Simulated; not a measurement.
**Single-point calculation of CdF$_{2}$**

System: CdF$_{2}$ (Fm-3m, 3 atoms in the cell).
Method: DFT, LDA, plane waves, PAW, no spin polarisation.

The structure derives from an entry of the Crystallography Open Database. The geometry comes from this level: r2scan-rvv10. It belongs to a series of runs on one base structure; here: drawn settings.

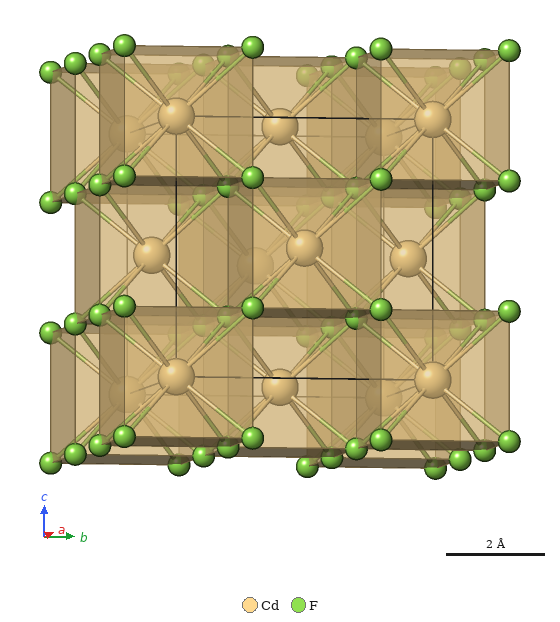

**Figure 1.** The structure (polyhedral view of the cell 4 times as large as that of the calculation, set on its symmetry axes, seen at an oblique angle; polyhedra are completed across the faces of the cell). An atom can appear more than once, as a periodic image.

### Input
```yaml
crystal:
  lattice:
    - [0.0, 2.682580999, 2.682580999]
    - [2.682580999, 0.0, 2.682580999]
    - [2.682580999, 2.682580999, 0.0]
  atoms:
    - { symbol: Cd, position: [0.0, 0.0, 0.0] }
    - { symbol: F, position: [0.25, 0.25, 0.25] }
    - { symbol: F, position: [0.75, 0.75, 0.75] }
kpoints:
  mp_grid: { grid: [4, 4, 4] }
hamiltonian:
  xc: lda
scf:
  occupations: { method: fixed }
output:
  optics:
    e_range: [2, 6]
    de: 0.1
    sigma: 0.25
    scissors: 0
    scheme: fermi_dirac
    bands: scf
    kdotp_interpolation: "off"
```

Hardware: 4 threads of Arm Neoverse V1, 24 GiB of memory available, shared host.

Launched with:
```bash
dft run input.yaml --threads 4 --pin off --max-ram 3686MiB --backend cpu --events-out ev --progress --plain --runs-dir out
```

### What the program printed
```
Engine: dft, aarch64-unknown-linux-gnu
Pseudopotentials: kind: paw
Pseudopotential: Cd, paw, valence charge 20, recommended cutoff 420 eV (normal), Cd.paw
Pseudopotential: F, paw, valence charge 7, recommended cutoff 420 eV (normal), F.paw
Functional definition: SPW92
  exchange = slater_x
  correlation = pw_c
Crystal: 3 atoms, lattice volume = 38.609 Å³
Basis set: ecut = 420 eV, 749 PW (Γ)
Bands: 21, of which v1, the nominal top of the filled ones, is band 17 counted from 1 (16 counted from 0)
Symmetry: 48 space group operations
Space group: Fm-3m (ITA 225), of the structure as read, at distance tolerance 3.4e-5 Å
k-points: 8 of 64
Non-local potential: Cd, projectors of the file, l = 0: 3, l = 1: 2, l = 2: 2, l = 3: 1
Non-local potential: F, projectors of the file, l = 0: 2, l = 1: 2, l = 2: 1
PAW form: soft (Blöchl's): semilocal exchange-correlation on the pseudo side does not see the compensation charge
PAW frozen core: Cd, regenerated for the run's functional, and the local potential with it (the file was generated under x = pbe(κ = 0.804, μ = 0.2195149727645171), c = pbe(β = 0.06672455060314922))
PAW frozen core: F, regenerated for the run's functional, and the local potential with it (the file was generated under x = pbe(κ = 0.804, μ = 0.2195149727645171), c = pbe(β = 0.06672455060314922))
PAW one-centre angular grid: Cd, 590 points (default); XC on 64 Gauss nodes
PAW one-centre angular grid: F, 110 points (default); XC on 64 Gauss nodes
Initial density: superposition of atomic densities (neutral atoms: chi_scale 0, normalization atom), corrected by the library's trained network
Initial wavefunctions: pseudopotential atomic-orbital guess
Functional: x = slater, c = lda
SCF iter   1: F=—  HF=-9706.376097 eV  |F-HF|=—  |Δ(HF+E_count)|=         —  Δρ=2.36e-2  dr2=1.52e-1  ethr=1.77e-3  ⟨swp⟩=4.2  Hψ=599  notcnv=0  defer=8
preconditioner: auto → none  [insulator: Δε(μ)=2.571 eV  Ē_g=16.147 eV  n_scr=14 (ndim 8)  ℏωp=30.5 eV  f_vac=0.125  ε∞_Penn≈4.6]
SCF iter   2: F=—  HF=-9706.339940 eV  |F-HF|=—  |Δ(HF+E_count)|=   3.62e-2  Δρ=1.26e-2  dr2=3.03e-2  ethr=4.47e-4  ⟨swp⟩=2.0  Hψ=354  notcnv=0  defer=14
SCF iter   3: F=—  HF=-9706.330499 eV  |F-HF|=—  |Δ(HF+E_count)|=   9.44e-3  Δρ=2.03e-3  dr2=7.63e-4  ethr=8.92e-5  ⟨swp⟩=2.0  Hψ=288  notcnv=0  defer=14
SCF iter   4: F=—  HF=-9706.330257 eV  |F-HF|=—  |Δ(HF+E_count)|=   2.42e-4  Δρ=8.58e-4  dr2=9.03e-5  ethr=2.24e-6  ⟨swp⟩=1.5  Hψ=207  notcnv=0  defer=12
SCF iter   5: F=—  HF=-9706.330224 eV  |F-HF|=—  |Δ(HF+E_count)|=   3.26e-5  Δρ=2.87e-5  dr2=1.56e-7  ethr=2.66e-7  ⟨swp⟩=2.0  Hψ=272  notcnv=0
SCF iter   6: F=—  HF=-9706.330221 eV  |F-HF|=—  |Δ(HF+E_count)|=   3.46e-6  Δρ=3.89e-6  dr2=2.90e-9  ethr=4.58e-10  ⟨swp⟩=2.6  Hψ=277  notcnv=0
SCF iter   7: F=-9706.330221 eV  HF=-9706.330221 eV  |F-HF|=1.82e-12  |Δ(HF+E_count)|=  1.58e-10  Δρ=1.62e-7  dr2=4.76e-12  ethr=1.00e-12  ⟨swp⟩=2.9  Hψ=625  notcnv=0
SCF 1 converged in 7 iterations: F = -9706.330221 eV  dr2 = 4.76e-12
  greatest PAW one-centre occupation: 1.000 electrons in one spin orbital (limit 2), on the Cd atom at site 0 (counted from 0), in its partial waves of l = 0
```

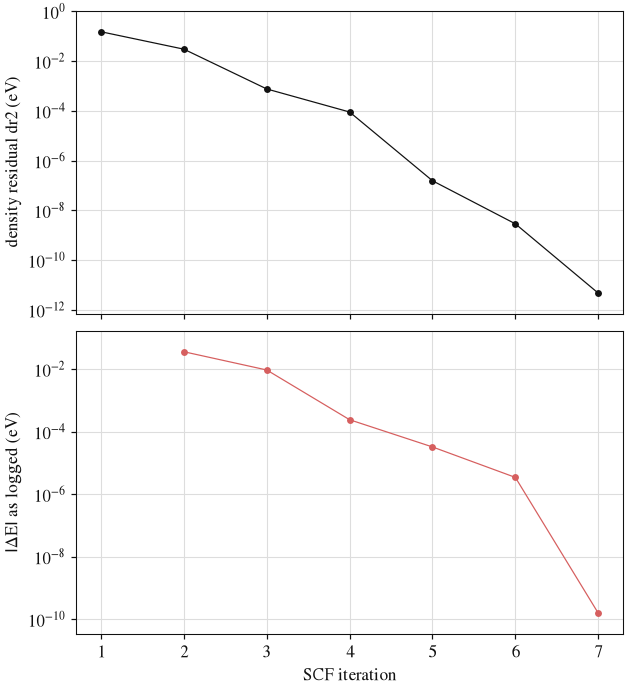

**Figure 2.** Convergence of the self-consistent field: density residual dr2 and size of the energy change against the SCF iteration. The residual falls at every step.

```
NSCF: frozen V_eff on 1 k-points
SCF converged after 7 iterations
Free energy (F): -9706.330221 eV
Harris-Foulkes:  -9706.330221 eV  (|F-HF|=1.82e-12)
Internal energy: -9706.330221 eV  (E = F + TS)
E sigma→0 (E₀):  -9706.330221 eV
Fermi energy:    6.198819 eV
--- Per-component energies (eV) ---
  E_band       = -486.282114
  E_kinetic    = 914.814821
  E_local      = -4210.083889  (includes V_loc(G=0)·N_el)
  E_nonlocal   = 195.974373
  E_hartree    = 1857.332294
  E_xc         = -329.860946
  E_vxc        = -421.182054  (∫ρ·V_xc dr)
  E_paw        = -4325.497956  (= ΣΔE_a)
  E_vpaw       = -680.474010  (= ΣTr[D̂ρ^β])
  E_aug_tail   = 0.004036  (compensation charges beyond the density's cutoff)
  E_ewald      = -3810.006025
  E_core_change = 0.993072  (= ΣΔE_core)
  E_smearing   = -0.000000  (= −TS)
  E_closure    = 0.000000  (closes the sum)
  Σ components = -9706.330221   (vs F -9706.330221, Δ=0.00e0)
--- Band table (eV; the first three rows and the last of 8) ---
  k-point 0: bands = ["-91.8973", "-53.0764", "-53.0764", "-53.0764", "-14.3353", "-13.1237", "0.5335", "0.5335", "0.5335", "1.8711", "1.8711", "5.1511", "5.1511", "5.1511", "5.7395", "5.7395", "5.7395", "9.0540", "18.5684", "18.5684", "18.5684"]
  k-point 1: bands = ["-91.8972", "-53.0778", "-53.0766", "-53.0766", "-14.1318", "-13.3038", "0.7422", "0.7422", "1.1860", "1.8308", "1.8308", "3.8934", "4.7643", "4.7643", "5.0471", "5.7678", "5.7678", "10.9846", "16.6744", "19.4284", "19.4284"]
  k-point 2: bands = ["-91.8972", "-53.0792", "-53.0769", "-53.0769", "-13.7452", "-13.6595", "0.9024", "0.9024", "1.9453", "1.9453", "2.1318", "3.2822", "3.7820", "4.2475", "4.2475", "5.8242", "5.8242", "13.2340", "15.0348", "20.4531", "20.4531"]
  k-point 7: bands = ["-91.8971", "-53.0783", "-53.0783", "-53.0775", "-13.6759", "-13.6759", "1.1245", "1.4897", "1.5845", "1.7350", "1.7350", "2.6339", "3.5595", "4.6101", "4.6101", "5.5427", "6.1988", "14.1169", "17.3030", "17.6781", "17.6781"]
```

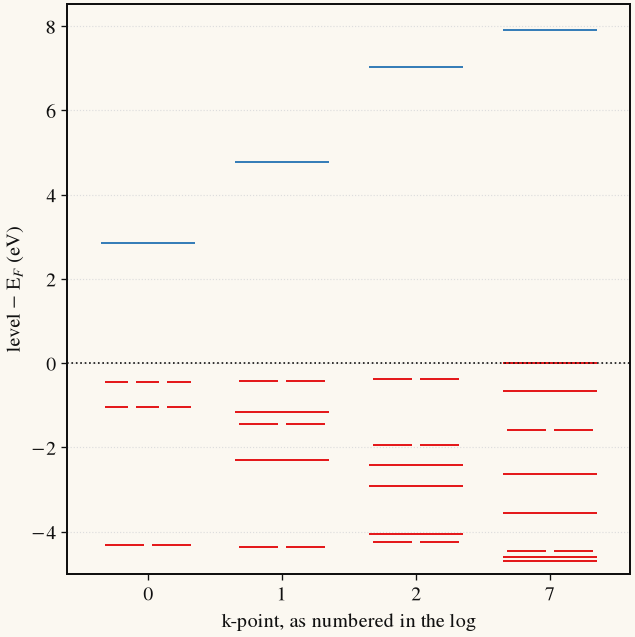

**Figure 3.** Kohn–Sham levels near the Fermi level (dotted) at the few k-points that the log prints; levels within 0.02 eV of each other stand side by side. Among these points the highest filled and lowest empty levels are 2.86 eV apart, which is the gap on the mesh.

### Summary

| quantity | value |
| --- | --- |
| outcome | converged |
| space group (tolerance 0.01 Å) | Fm-3m (225) |
| electrons treated | 34 |
| free energy | −9706.3302 eV |
| Fermi energy | 6.199 eV |
| gap on the k-point mesh | 2.86 eV |
| wall time | 0.72 s (CPU time 2 s) |
| peak memory | 0.27 GiB |

### Remarks

Settings chosen away from the usual ones: drawn settings.
